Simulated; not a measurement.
# Al2O3: altered inputs and their outcomes

This session on Al2O3 sets out to alter the input in ways that users do by mistake, and trace each outcome to its cause.

Program: an electronic-structure code. Level of theory: DFT PBE, scalar-relativistic, plane waves, PAW for the base; runs at other levels say so in their headings and inputs. These are calculated values, not measurements.

2 further runs of the same task are left out: 1 that didn't finish, 1 set aside as unsound or not needed. Runs told in other sessions of the task aren't counted.

### 1 The structure to begin with

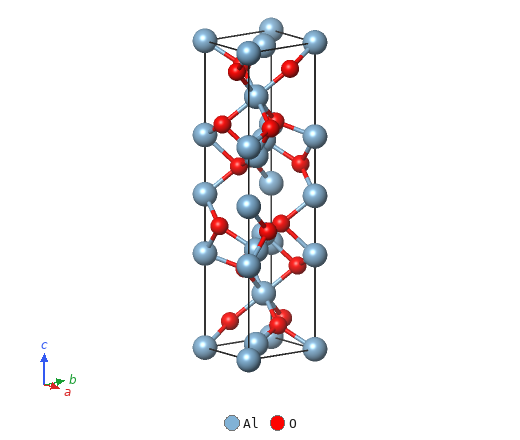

Start, viewed slightly off an axis; aluminium light blue, oxygen red. Atoms on the faces are drawn again on the opposite ones. The cell drawn here is the conventional one.

Coordinates:

```cif
data_structure
_symmetry_space_group_name_H-M 'P 1'
_symmetry_Int_Tables_number 1
_cell_length_a 5.2524
_cell_length_b 5.2524
_cell_length_c 5.2524
_cell_angle_alpha 54.349
_cell_angle_beta 54.349
_cell_angle_gamma 54.349
_cell_volume 88.96
loop_
_atom_site_label
_atom_site_type_symbol
_atom_site_fract_x
_atom_site_fract_y
_atom_site_fract_z
_atom_site_occupancy
Al1 Al 0.00000 0.00000 0.00000 1
Al2 Al 0.50000 0.50000 0.50000 1
Al3 Al 0.69320 0.69320 0.69320 1
Al4 Al 0.30680 0.30680 0.30680 1
O1 O 0.39604 0.10797 0.72036 1
O2 O 0.89203 0.27964 0.60396 1
O3 O 0.27964 0.60396 0.89203 1
O4 O 0.72036 0.39604 0.10797 1
O5 O 0.10797 0.72036 0.39604 1
O6 O 0.60396 0.89203 0.27964 1
```

Source of the structure: the Materials Project (structure only). It is taken as it stands there.

### 2 The base run, which the others are set against

File input.yaml:

```yaml
crystal:
  lattice:
    - [2.3988000139, 1.3849478338, 4.4627087]
    - [-2.3988000139, 1.3849478338, 4.4627087]
    - [0.0, -2.7698956675, 4.4627087]
  atoms:
    - { symbol: Al, position: [0.0, 0.0, 0.0] }
    - { symbol: Al, position: [0.5, 0.5, 0.5] }
    - { symbol: Al, position: [0.69319815, 0.69319815, 0.69319815] }
    - { symbol: Al, position: [0.30680185, 0.30680185, 0.30680185] }
    - { symbol: O, position: [0.39603771, 0.10797252, 0.72036147] }
    - { symbol: O, position: [0.89202748, 0.27963853, 0.60396229] }
    - { symbol: O, position: [0.27963853, 0.60396229, 0.89202748] }
    - { symbol: O, position: [0.72036147, 0.39603771, 0.10797252] }
    - { symbol: O, position: [0.10797252, 0.72036147, 0.39603771] }
    - { symbol: O, position: [0.60396229, 0.89202748, 0.27963853] }
basis:
  ecutwfc: 420
kpoints:
  mp_grid: { grid: [6, 6, 6] }
hamiltonian:
  xc: pbe
scf:
  occupations: { method: gaussian, width: 0.02 }
output:
  forces: true
  stress: true
  eigenvalues: true
  populations: true
```

Its results, from an earlier run: -556.8891 eV/atom at zero smearing, pressure 8.02 GPa, largest force 0.249 eV/Å, gap on the mesh 6.07 eV, in 6 SCF cycles and 7.8 s.

Besides its fault, a trial may differ from the base in small things (no populations, a cap on cycles, a coarser mesh, a wider smearing) that keep it short.

### 3 Trial 1

input.yaml: that of step 2 with these lines changed.

```diff
@@ -17,3 +17,3 @@
 basis:
-  ecutwfc: 420
+  ecutwfc: 60
 kpoints:
@@ -24,2 +24,3 @@
   occupations: { method: gaussian, width: 0.02 }
+  max_iter: 98
 output:
@@ -28,2 +29 @@
   eigenvalues: true
-  populations: true
```

Started as:

```bash
> dft run input.yaml --threads 2 --pin off --max-ram 5120MiB --backend cpu --events-out ev --progress --plain --runs-dir out
```

Standard output:

```text
Warning: basis.ecutwfc = 60 eV is below the records' recommended 420 eV, and the density's cutoff is lower with it unless basis.ecutrho_ratio is high enough to keep the records' density cutoff: compare with a run at a higher cutoff
Warning: RAYON_NUM_THREADS=2 ignored (pool sized by the plan → 2); use --threads N
Engine: dft, x86_64-unknown-linux-gnu
Pseudopotentials: kind: paw
Pseudopotential: Al, paw, valence charge 3, recommended cutoff 420 eV (normal), Al.paw
Pseudopotential: O, paw, valence charge 6, recommended cutoff 420 eV (normal), O.paw
Functional definition: PBE
  parameter kappa = 0.804
  parameter beta = 0.06672455060314922
  exchange = pbe_x(kappa = kappa, mu = beta*pi^2/3)
  correlation = pbe_c(beta = beta)
Crystal: 10 atoms, lattice volume = 88.956 Å³
Basis set: ecut = 60 eV, 89 PW (Γ), exchange–correlation on 30×30×30 points (8 copies of the dense FFT grid, shifted against one another)
Bands: 34, of which v1, the nominal top of the filled ones, is band 24 counted from 1 (23 counted from 0)
Symmetry: 6 space group operations
Space group: R-3 (ITA 148), of the structure as read, at distance tolerance 4.5e-5 Å
k-points: 40 of 216
Non-local potential: Al, projectors of the file, l = 0: 2, l = 1: 2, l = 2: 1
Non-local potential: O, projectors of the file, l = 0: 2, l = 1: 2, l = 2: 1
PAW form: soft (Blöchl's): semilocal exchange-correlation on the pseudo side does not see the compensation charge
PAW one-centre angular grid: Al, 110 points (default); XC on 64 Gauss nodes
PAW one-centre angular grid: O, 110 points (default); XC on 64 Gauss nodes
Initial density: superposition of atomic densities (neutral atoms: chi_scale 0, normalization atom), corrected by the library's trained network
Initial wavefunctions: pseudopotential atomic-orbital guess
Functional: x = pbe(κ = 0.804, μ = 0.2195149727645171), c = pbe(β = 0.06672455060314922)
SCF iter   1: F=—  HF=-5261.755509 eV  |F-HF|=—  |Δ(HF+E_count)|=         —  Δρ=7.70e-1  dr2=3.80e2  ethr=1.77e-3  ⟨swp⟩=1.0  Hψ=3725  notcnv=0
preconditioner: auto → LDOS  [insulator: Δε(μ)=0.075 eV  Ē_g=15.210 eV  σ=0.020 eV  W_gap=0.69  n_scr=20 (ndim 8)  ℏωp=27.2 eV  f_vac=0.050  D(μ)=1.59/eV (n_scr^D=14)  ε∞_Penn≈4.2  β→1.0]
SCF iter   2: F=—  HF=-5003.928133 eV  |F-HF|=—  |Δ(HF+E_count)|=    2.58e2  Δρ=3.86e-2  dr2=2.43e0  ethr=1.77e-3  ⟨swp⟩=5.8  Hψ=5140  notcnv=0  defer=159
preconditioner: auto → Resta (q_TF=auto, 2.462 Å⁻¹)  ε∞=3.8  [insulator: Δε(μ)=0.851 eV  Ē_g=14.119 eV  σ=0.020 eV  W_gap=1.00  n_scr=20 (ndim 8)  ℏωp=23.6 eV  f_vac=0.004  D(μ)=0.00/eV (n_scr^D=0)  ε∞_Penn≈3.8  β→0.5]
SCF iter   3: F=—  HF=-5002.898461 eV  |F-HF|=—  |Δ(HF+E_count)|=    1.03e0  Δρ=1.31e-2  dr2=1.02e-1  ethr=1.77e-3  ⟨swp⟩=3.3  Hψ=2908  notcnv=0  defer=158
SCF iter   4: F=—  HF=-5002.889133 eV  |F-HF|=—  |Δ(HF+E_count)|=   9.33e-3  Δρ=4.85e-3  dr2=2.49e-2  ethr=2.13e-4  ⟨swp⟩=3.4  Hψ=2284  notcnv=0  defer=158
SCF iter   5: F=—  HF=-5002.889115 eV  |F-HF|=—  |Δ(HF+E_count)|=   1.78e-5  Δρ=1.15e-3  dr2=1.10e-3  ethr=5.18e-5  ⟨swp⟩=3.2  Hψ=2314  notcnv=0  defer=78
automatic band count: iteration 5 solves 32 bands in place of 34: the levels show a gap, and the empty bands left out lie too high to hold charge; the band table lists the bands solved (type scf.n_extra_bands for more)
SCF iter   6: F=—  HF=-5002.889382 eV  |F-HF|=—  |Δ(HF+E_count)|=   2.67e-4  Δρ=1.49e-4  dr2=3.01e-5  ethr=2.28e-6  ⟨swp⟩=2.1  Hψ=2066  notcnv=0  defer=78
SCF iter   7: F=—  HF=-5002.908856 eV  |F-HF|=—  |Δ(HF+E_count)|=   1.95e-2  Δρ=5.55e-5  dr2=3.50e-6  ethr=6.26e-8  ⟨swp⟩=2.9  Hψ=2380  notcnv=0  defer=78
SCF iter   8: F=—  HF=-5002.908855 eV  |F-HF|=—  |Δ(HF+E_count)|=   1.03e-6  Δρ=1.67e-5  dr2=2.16e-7  ethr=7.29e-9  ⟨swp⟩=2.0  Hψ=1926  notcnv=0  defer=78
SCF iter   9: F=-5002.908855 eV  HF=-5002.908855 eV  |F-HF|=1.90e-9  |Δ(HF+E_count)|=   4.81e-8  Δρ=1.52e-6  dr2=3.38e-9  ethr=2.08e-10  ⟨swp⟩=14.6  Hψ=7110  notcnv=0
SCF 1 converged in 9 iterations: F = -5002.908855 eV  dr2 = 3.38e-9
SCF converged after 9 iterations
Free energy (F): -5002.908855 eV
Harris-Foulkes:  -5002.908855 eV  (|F-HF|=1.90e-9)
Internal energy: -5002.908855 eV  (E = F + TS)
E sigma→0 (E₀):  -5002.908855 eV
Fermi energy:    13.593950 eV
--- Per-component energies (eV) ---
  E_band       = 50.402869
  E_kinetic    = 1029.083223
  E_local      = -797.774548  (includes V_loc(G=0)·N_el)
  E_nonlocal   = 119.801613
  E_hartree    = 224.252272
  E_xc         = -620.185148
  E_vxc        = -707.627205  (∫ρ·V_xc dr)
  E_paw        = -2660.791834  (= ΣΔE_a)
  E_vpaw       = -41.660319  (= ΣTr[D̂ρ^β])
  E_aug_tail   = 0.075836  (compensation charges beyond the density's cutoff)
  E_ewald      = -2297.370271
  E_smearing   = -0.000000  (= −TS)
  E_closure    = 0.000000  (closes the sum)
  Σ components = -5002.908855   (vs F -5002.908855, Δ=0.00e0)
--- Forces (eV/Å), atoms counted from 1 ---
  atom   1  Al     0.00000000     0.00000000    -0.00000000
  atom   2  Al     0.00000000     0.00000000    -0.00000000
  atom   3  Al    -0.00000000    -0.00000000    -6.43626125
  atom   4  Al     0.00000000     0.00000000     6.43626125
  atom   5  O     -6.21277750     2.08570297     0.75971889
  atom   6  O     -4.91266051    -4.33757165    -0.75971889
  atom   7  O     -1.30011699     6.42327463    -0.75971889
  atom   8  O      1.30011699    -6.42327463     0.75971889
  atom   9  O      4.91266051     4.33757165     0.75971889
  atom  10  O      6.21277750    -2.08570297    -0.75971889
  max |Σ_I F_I| component: 8.88e-16 eV/Å
--- Stress (GPa, compression-positive) ---
      139.036439      -0.000026      -0.000000
        0.000026     139.036439      -0.000000
       -0.000000      -0.000000      96.324863
  P = ⅓ Tr σ = 124.7992 GPa (1247.992 kbar)
--- Band table (eV; the first three rows and the last of 40) ---
  k-point 0: bands = ["-22.7918", "-21.8000", "-18.9985", "-18.9985", "-18.9561", "-18.9561", "2.2577", "5.8675", "5.8675", "5.9050", "6.0677", "6.3280", "6.3280", "8.8185", "9.2154", "9.6698", "9.6698", "11.2331", "11.2331", "11.2993", "11.7034", "11.7034", "12.3418", "12.3418", "13.9924", "19.0255", "22.7845", "22.7845", "23.1201", "23.1201", "23.1605", "23.3065"]
  k-point 1: bands = ["-22.5916", "-21.2032", "-21.0333", "-20.1579", "-20.0240", "-19.8387", "2.8036", "3.9068", "4.6245", "4.9147", "5.4088", "6.2251", "7.0558", "8.0310", "8.6522", "9.2683", "9.5351", "10.1280", "10.5315", "10.5699", "10.9880", "11.4422", "11.5532", "12.2503", "16.4498", "19.8290", "20.7106", "21.7124", "22.2170", "22.8915", "23.6806", "23.8751"]
  k-point 2: bands = ["-21.9734", "-21.1341", "-20.9322", "-20.1669", "-19.6222", "-19.4267", "3.4556", "3.8515", "4.3222", "5.2147", "5.5136", "7.6728", "7.9064", "8.3632", "8.6259", "8.8796", "9.1922", "9.7283", "10.4652", "10.6274", "11.4202", "11.6700", "12.5358", "12.6935", "19.2528", "19.8210", "21.1019", "21.3356", "21.9024", "22.3455", "23.3432", "23.6180"]
  k-point 39: bands = ["-22.1474", "-20.0790", "-18.7153", "-18.7153", "-17.8536", "-17.8536", "5.0032", "6.4995", "6.6092", "7.0858", "7.2579", "7.2579", "8.0495", "8.0495", "9.7236", "10.2317", "10.2317", "10.2342", "10.2342", "10.5507", "11.6932", "11.6932", "12.8904", "12.8904", "19.2224", "19.3904", "22.3860", "22.5825", "24.8855", "24.8855", "24.8890", "24.8890"]
```

Run time: 1.7 s. Hardware: 2 threads of Intel Xeon at 2.50GHz (Skylake/Cascade Lake), shared host; peak memory 0.28 GiB.

What went wrong: The run ends without an error, yet its numbers are not those of the crystal and state that were meant. The fault is a cutoff meant in rydberg typed as eV. A bare number is read in eV; 1 Ry is 13.606 eV. It gives an energy at zero smearing 56.60 eV per atom above the sound run's, a pressure of 124.8 GPa against 8.0, a largest force of 6.60 eV/Å against 0.25 and a gap of 0.80 eV against 6.07 eV. The cure is a cutoff in eV, here the recommended one.

[end of part 1 of 2]
